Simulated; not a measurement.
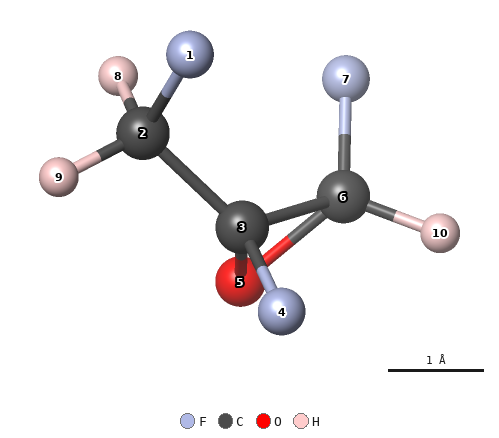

**Figure 1.** The starting structure (ball-and-stick view, seen at a tilt; atoms are numbered from 1 in the order of the input).

**Run report: C3H3F3O, geometry relaxation**

- system: C3H3F3O
- method: RKS PBE-D4/def2-SVP

The geometry: force-field start. Figures and captions count atoms from 1; the log counts them from 0 in places.

Log:
```
Functional definition: PBE
  name "PBE"
  cite "Perdew, Burke & Ernzerhof, Phys. Rev. Lett. 77, 3865 (1996) doi:10.1103/PhysRevLett.77.3865"
  parent pbe
  parameter kappa = 0.804
  parameter beta = 0.06672455060314922
  exchange = pbe_x(kappa = kappa, mu = beta*pi^2/3)
  correlation = pbe_c(beta = beta)
1235 factors; their error is unknown
mean field evaluation 1: about -13328.1392 eV, gradient 4.5e1 eV
mean field evaluation 2: about -13323.9679 eV, gradient 6.5e1 eV
mean field evaluation 4: about -13332.0407 eV, gradient 3.4e0 eV
mean field evaluation 8: about -13332.0583 eV, gradient 1.4e-1 eV
mean field evaluation 16: about -13331.9726 eV, gradient 6.1e-4 eV
mean field -13331.97259386 eV, -489.9409560887 hartree, gradient 6.7e-5 eV, S^2 0.000000; 0 other end points of the search recorded, 0 dependent functions left out
the calculation of the forces begins
reference -13331.97261723 eV, -489.9409569476 hartree; 28, 28 occupied and 85, 85 virtual orbitals, 1235 factors
relax step   1: F+E_penalty+E_count = -13332.15284449 eV  Δ(F+E_penalty+E_count) = +0.000e0 eV  max|allowed force component| = 4.329e0 eV/Å  Δτ_max = 0.0000 Å  (29 SCF iters, accepted)
these checks for a lower state are left out or cut short: starts, cluster_reference, orbital_swaps, neighbouring_geometries, increment
1235 factors; their error is unknown
mean field -13332.25337091 eV, -489.9512744550 hartree, gradient 1.0e-5 eV, S^2 0.000000; 0 other end points of the search recorded, 0 dependent functions left out
the calculation of the forces begins
reference -13332.25339428 eV, -489.9512753140 hartree; 28, 28 occupied and 85, 85 virtual orbitals, 1235 factors
relax step   2: F+E_penalty+E_count = -13332.43229951 eV  Δ(F+E_penalty+E_count) = -2.795e-1 eV  max|allowed force component| = 1.961e0 eV/Å  Δτ_max = 0.0834 Å  (31 SCF iters, accepted)
these checks for a lower state are left out or cut short: starts, cluster_reference, orbital_swaps, neighbouring_geometries, increment
1235 factors; their error is unknown
mean field evaluation 32: about -13332.3094 eV, gradient 2.6e-5 eV
mean field -13332.30941781 eV, -489.9533341406 hartree, gradient 2.6e-5 eV, S^2 0.000000; 0 other end points of the search recorded, 0 dependent functions left out
the calculation of the forces begins
reference -13332.30944110 eV, -489.9533349964 hartree; 28, 28 occupied and 85, 85 virtual orbitals, 1235 factors
relax step   3: F+E_penalty+E_count = -13332.48825273 eV  Δ(F+E_penalty+E_count) = -5.595e-2 eV  max|allowed force component| = 2.156e-1 eV/Å  Δτ_max = 0.0430 Å  (31 SCF iters, accepted)
these checks for a lower state are left out or cut short: starts, cluster_reference, orbital_swaps, neighbouring_geometries, increment
1235 factors; their error is unknown
mean field -13332.31432653 eV, -489.9535145329 hartree, gradient 2.6e-5 eV, S^2 0.000000; 0 other end points of the search recorded, 0 dependent functions left out
the calculation of the forces begins
reference -13332.31434977 eV, -489.9535153867 hartree; 28, 28 occupied and 85, 85 virtual orbitals, 1235 factors
relax step   4: F+E_penalty+E_count = -13332.49307739 eV  Δ(F+E_penalty+E_count) = -4.825e-3 eV  max|allowed force component| = 1.270e-1 eV/Å  Δτ_max = 0.0199 Å  (31 SCF iters, accepted)
these checks for a lower state are left out or cut short: starts, cluster_reference, orbital_swaps, neighbouring_geometries, increment
1235 factors; their error is unknown
mean field -13332.31632217 eV, -489.9535878713 hartree, gradient 2.6e-5 eV, S^2 0.000000; 0 other end points of the search recorded, 0 dependent functions left out
the calculation of the forces begins
reference -13332.31634534 eV, -489.9535887227 hartree; 28, 28 occupied and 85, 85 virtual orbitals, 1235 factors
relax step   5: F+E_penalty+E_count = -13332.49498299 eV  Δ(F+E_penalty+E_count) = -1.906e-3 eV  max|allowed force component| = 3.736e-2 eV/Å  Δτ_max = 0.0239 Å  (31 SCF iters, accepted)
these checks for a lower state are left out or cut short: starts, cluster_reference, orbital_swaps, neighbouring_geometries, increment
1235 factors; their error is unknown
mean field -13332.31722256 eV, -489.9536209600 hartree, gradient 2.6e-5 eV, S^2 0.000000; 0 other end points of the search recorded, 0 dependent functions left out
the calculation of the forces begins
reference -13332.31724565 eV, -489.9536218085 hartree; 28, 28 occupied and 85, 85 virtual orbitals, 1235 factors
relax step   6: F+E_penalty+E_count = -13332.49582909 eV  Δ(F+E_penalty+E_count) = -8.461e-4 eV  max|allowed force component| = 3.447e-2 eV/Å  Δτ_max = 0.0310 Å  (31 SCF iters, accepted)
these checks for a lower state are left out or cut short: starts, cluster_reference, orbital_swaps, neighbouring_geometries, increment
1235 factors; their error is unknown
mean field -13332.31781471 eV, -489.9536427211 hartree, gradient 2.6e-5 eV, S^2 0.000000; 0 other end points of the search recorded, 0 dependent functions left out
the calculation of the forces begins
reference -13332.31783775 eV, -489.9536435676 hartree; 28, 28 occupied and 85, 85 virtual orbitals, 1235 factors
relax step   7: F+E_penalty+E_count = -13332.49630327 eV  Δ(F+E_penalty+E_count) = -4.742e-4 eV  max|allowed force component| = 2.601e-2 eV/Å  Δτ_max = 0.0344 Å  (30 SCF iters, accepted)
1235 factors; their error is unknown
mean field evaluation 64: about -13328.5413 eV, gradient 4.4e1 eV
```

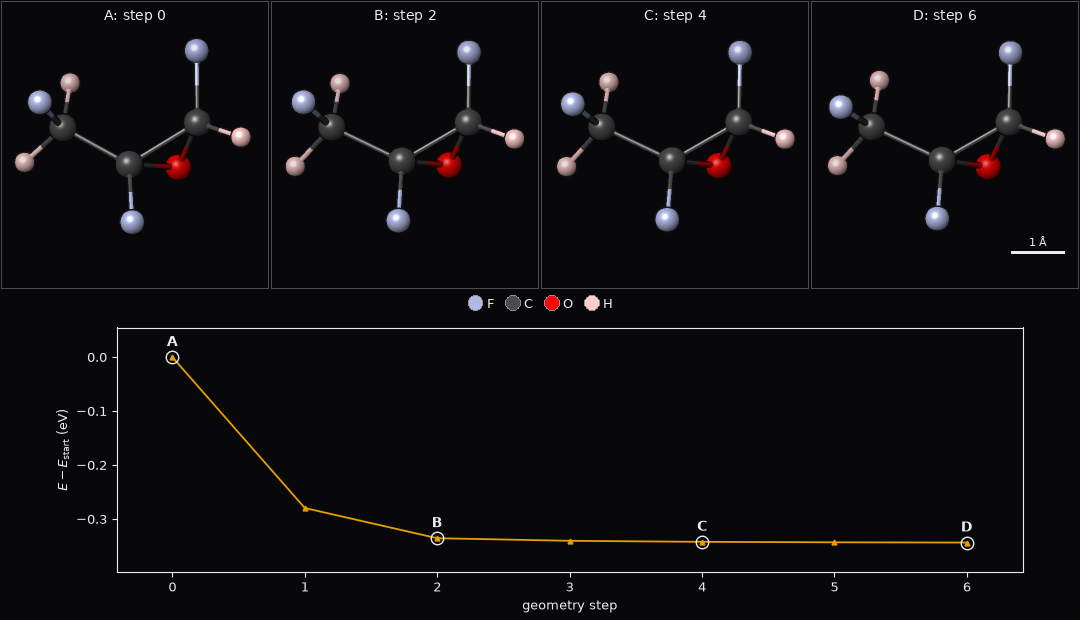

**Figure 2.** Frames of the relaxation (ball-and-stick view, seen at a tilt) above the curves, on which the letters mark them (the first geometry is step 0 here and step 1 in the log).

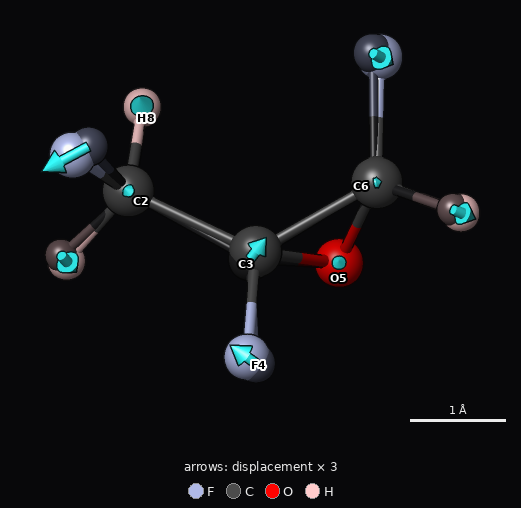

**Figure 3.** Start (faint) and end (solid) with the displacements as teal arrows, magnified 3 times (ball-and-stick view, seen at a tilt). The two geometries are laid on each other by the best rigid fit. The largest move after the best rigid fit is that of F1, 0.19 Å. By element the largest moves are F 0.19 Å, H 0.12 Å, C 0.10 Å, O 0.04 Å. Among the contacts that change: C3–C6 1.528 → 1.467 Å, C2–H9 1.061 → 1.114 Å, C3–O5 1.464 → 1.416 Å, C2–C3 1.466 → 1.509 Å. Among the angles that change: C2–C3–F4 122.3° → 112.7°, F4–C3–C6 113.3° → 118.7°, C2–C3–C6 118.9° → 124.1°. Over 6 geometry steps the energy falls by 0.343 eV. Largest force component: 4.3 eV/Å at the start, 0.026 eV/Å at the end. (Atoms are counted from 1 in the order of the input.)

```
mean field -13332.31781471 eV, -489.9536427211 hartree, gradient 3.0e-5 eV, S^2 0.000000; 1 other end points of the search recorded, 0 dependent functions left out
the calculation of the forces begins
reference -13332.31783775 eV, -489.9536435676 hartree; 28, 28 occupied and 85, 85 virtual orbitals, 1235 factors
Total energy: -13332.49632630 eV, -489.9602029010 hartree
Atom 0 at    -1.865770     0.018084     1.101082 Å, force     0.008212     0.019528    -0.019238 eV/Å
Atom 1 at    -1.120035     0.559398     0.074264 Å, force    -0.010102     0.001585     0.013972 eV/Å
Atom 2 at    -0.034000    -0.403721    -0.337119 Å, force    -0.003252    -0.026007    -0.005026 eV/Å
Atom 3 at    -0.526617    -1.591741    -0.778278 Å, force     0.002097     0.010045     0.003652 eV/Å
Atom 4 at     1.021975     0.124927    -1.118811 Å, force    -0.000883     0.004410     0.008422 eV/Å
Atom 5 at     1.340853    -0.357491     0.171839 Å, force     0.001460     0.004289    -0.025055 eV/Å
Atom 6 at     1.710337     0.588505     1.069188 Å, force     0.000996    -0.000516     0.006957 eV/Å
Atom 7 at    -0.650358     1.511131     0.399924 Å, force    -0.010656    -0.008424     0.000020 eV/Å
Atom 8 at    -1.778325     0.755067    -0.802314 Å, force     0.011232    -0.005631     0.010829 eV/Å
Atom 9 at     1.985139    -1.255359     0.223326 Å, force     0.000895     0.000719     0.005468 eV/Å
Dipole moment:     0.087832     0.054367    -0.027947 e Å
```

Trajectory as extended XYZ (Å, eV, eV/Å), 7 frames, from step=1 to step=7:
```
10
Properties=species:S:1:pos:R:3:forces:R:3 step=1 energy=-13332.15284
F    -1.6807    0.0314    1.1552   -0.6430  -0.1789   0.8366
C    -1.0965    0.5652    0.0427    0.3233   0.4903   1.1115
C    -0.1003   -0.4084   -0.4138    4.3295  -0.0186   0.1795
F    -0.4429   -1.6353   -0.8543   -0.8425   0.2463  -0.1264
O     1.0313    0.1521   -1.1535   -0.0746  -0.4787   1.2302
C     1.3131   -0.3463    0.1644   -1.9339   0.8415  -0.3111
F     1.6264    0.5608    1.1613   -0.1928  -0.3377  -1.0200
H    -0.6269    1.5567    0.3031    0.0710  -0.6120  -0.2595
H    -1.8391    0.7344   -0.6955   -1.3647   0.3144  -1.3774
H     1.8988   -1.2618    0.2935    0.3278  -0.2666  -0.2634
10
Properties=species:S:1:pos:R:3:forces:R:3 step=2 energy=-13332.43230
F    -1.7610    0.0498    1.1680   -0.1600   0.0091   0.1334
C    -1.1196    0.5540    0.0558   -0.0678   0.2546   0.4513
C    -0.0697   -0.4104   -0.3700    1.9611   0.0553  -0.2869
F    -0.4833   -1.5965   -0.8716   -0.3575   0.0759   0.1097
O     1.0464    0.1458   -1.1121   -0.3433  -0.2854   0.6968
C     1.3148   -0.3607    0.1863   -0.4184   0.4343  -0.2274
F     1.6790    0.5729    1.1234   -0.2859  -0.3094  -0.4139
H    -0.6222    1.5210    0.3015   -0.0536  -0.1537  -0.0090
H    -1.8563    0.7312   -0.7403   -0.2538  -0.0176  -0.3843
H     1.9551   -1.2583    0.2621   -0.0208  -0.0630  -0.0699
10
Properties=species:S:1:pos:R:3:forces:R:3 step=3 energy=-13332.48825
F    -1.7977    0.0598    1.1683    0.0807   0.0319  -0.1293
C    -1.1200    0.5564    0.0688   -0.1314  -0.0065   0.0280
C    -0.0366   -0.4023   -0.3537    0.1466   0.0676  -0.2156
F    -0.5027   -1.5771   -0.8451   -0.1031  -0.0481   0.0277
O     1.0496    0.1487   -1.1026   -0.2041  -0.0256   0.0201
C     1.3269   -0.3636    0.1767    0.1757  -0.0203   0.1949
F     1.6730    0.5608    1.1100   -0.0004  -0.0243  -0.0142
H    -0.6390    1.5239    0.3176   -0.0386   0.0396   0.0428
H    -1.8392    0.7072   -0.7716    0.1037  -0.0443   0.0620
H     1.9688   -1.2650    0.2347   -0.0292   0.0299  -0.0165
10
Properties=species:S:1:pos:R:3:forces:R:3 step=4 energy=-13332.49308
F    -1.8055    0.0529    1.1561    0.0232   0.0081  -0.0472
C    -1.1195    0.5597    0.0700   -0.0589  -0.0513  -0.0087
C    -0.0333   -0.4000   -0.3513    0.0199   0.0716  -0.0818
F    -0.5143   -1.5749   -0.8338   -0.0330  -0.0155   0.0239
O     1.0439    0.1457   -1.1023   -0.0854  -0.0102  -0.0536
C     1.3320   -0.3647    0.1781    0.1015  -0.0208   0.1270
F     1.6848    0.5612    1.1051    0.0000  -0.0106   0.0036
H    -0.6521    1.5310    0.3310   -0.0068   0.0136   0.0133
H    -1.8264    0.7036   -0.7800    0.0560   0.0001   0.0359
H     1.9735   -1.2658    0.2303   -0.0166   0.0150  -0.0126
10
Properties=species:S:1:pos:R:3:forces:R:3 step=5 energy=-13332.49498
F    -1.8199    0.0415    1.1408    0.0008  -0.0074  -0.0177
C    -1.1198    0.5598    0.0712    0.0072  -0.0001  -0.0062
C    -0.0312   -0.3974   -0.3495   -0.0229   0.0033   0.0374
F    -0.5239   -1.5755   -0.8166    0.0192  -0.0078   0.0041
O     1.0375    0.1398   -1.1079    0.0047  -0.0018  -0.0163
C     1.3368   -0.3635    0.1786   -0.0119   0.0016   0.0048
F     1.6955    0.5665    1.0973    0.0004   0.0003  -0.0055
H    -0.6583    1.5297    0.3495    0.0017  -0.0011   0.0035
H    -1.8109    0.7121   -0.7880    0.0019   0.0136   0.0052
H     1.9773   -1.2643    0.2279   -0.0011  -0.0005  -0.0093
10
Properties=species:S:1:pos:R:3:forces:R:3 step=6 energy=-13332.49583
F    -1.8395    0.0281    1.1209   -0.0107  -0.0017   0.0079
C    -1.1189    0.5599    0.0723   -0.0145  -0.0188  -0.0103
C    -0.0323   -0.4011   -0.3450   -0.0345   0.0013   0.0022
F    -0.5234   -1.5853   -0.7995    0.0051   0.0246   0.0163
O     1.0308    0.1312   -1.1141    0.0066  -0.0045  -0.0050
C     1.3378   -0.3605    0.1756    0.0170   0.0025  -0.0118
F     1.7016    0.5791    1.0819   -0.0007  -0.0009   0.0096
H    -0.6547    1.5211    0.3745    0.0176   0.0009   0.0071
H    -1.7972    0.7368   -0.7923    0.0120  -0.0063  -0.0105
H     1.9790   -1.2605    0.2289    0.0019   0.0028  -0.0056
10
Properties=species:S:1:pos:R:3:forces:R:3 step=7 energy=-13332.49630
F    -1.8658    0.0181    1.1011    0.0082   0.0195  -0.0192
C    -1.1200    0.5594    0.0743   -0.0101   0.0016   0.0140
C    -0.0340   -0.4037   -0.3371   -0.0033  -0.0260  -0.0050
F    -0.5266   -1.5917   -0.7783    0.0021   0.0100   0.0037
O     1.0220    0.1249   -1.1188   -0.0009   0.0044   0.0084
C     1.3409   -0.3575    0.1718    0.0015   0.0043  -0.0251
F     1.7103    0.5885    1.0692    0.0010  -0.0005   0.0070
H    -0.6504    1.5111    0.3999   -0.0107  -0.0084   0.0000
H    -1.7783    0.7551   -0.8023    0.0112  -0.0056   0.0108
H     1.9851   -1.2554    0.2233    0.0009   0.0007   0.0055
```

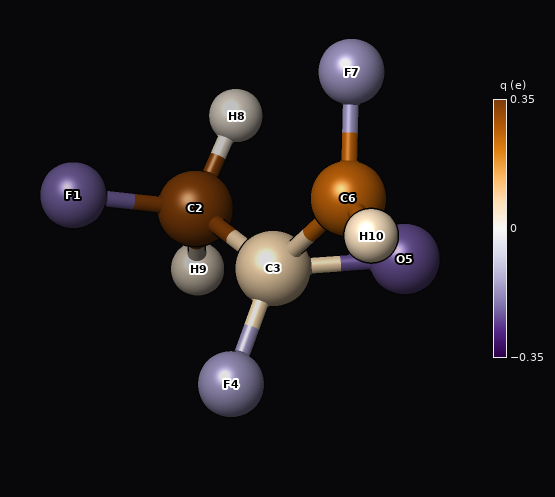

**Figure 4.** Mulliken charges, as the colour of each atom (ball-and-stick view, seen at a tilt; atoms are numbered from 1 in the order of the input). By element: F −0.22 to −0.16, C +0.07 to +0.33, O −0.24 and H +0.03 to +0.06 e.

This output came from the following input.

Input:
```yaml
crystal:
  periodic: [false, false, false]
  atoms:
    - {symbol: F, position_ang: [-1.680700, 0.031400, 1.155200]}
    - {symbol: C, position_ang: [-1.096500, 0.565200, 0.042700]}
    - {symbol: C, position_ang: [-0.100300, -0.408400, -0.413800]}
    - {symbol: F, position_ang: [-0.442900, -1.635300, -0.854300]}
    - {symbol: O, position_ang: [1.031300, 0.152100, -1.153500]}
    - {symbol: C, position_ang: [1.313100, -0.346300, 0.164400]}
    - {symbol: F, position_ang: [1.626400, 0.560800, 1.161300]}
    - {symbol: H, position_ang: [-0.626900, 1.556700, 0.303100]}
    - {symbol: H, position_ang: [-1.839100, 0.734400, -0.695500]}
    - {symbol: H, position_ang: [1.898800, -1.261800, 0.293500]}
basis:
  gaussian: {orbitals: def2-SVP}
hamiltonian: {xc: pbe, dispersion: d4}
relax: {f_tol: 0.03, max_steps: 200}
```

Launched with:
```bash
dft run in.yaml --threads 4 --pin off --events-out ev --progress --plain --max-ram 10444MiB
```

Key numbers:

```tsv
quantity	value
outcome	converged
total energy	−13332.4963 eV
mean-field energy	−13332.3178 eV
dispersion energy	−0.1785 eV
SCF solution under orbital rotations	stable
largest force (length of the vector) at the end	0.029 eV/Å
dipole moment	0.51 D
hardware	4 threads of Intel Xeon @ 2.50GHz, 180 GiB of memory available, shared host
wall time	26 s (CPU time 63 s)
peak memory	0.16 GiB
```
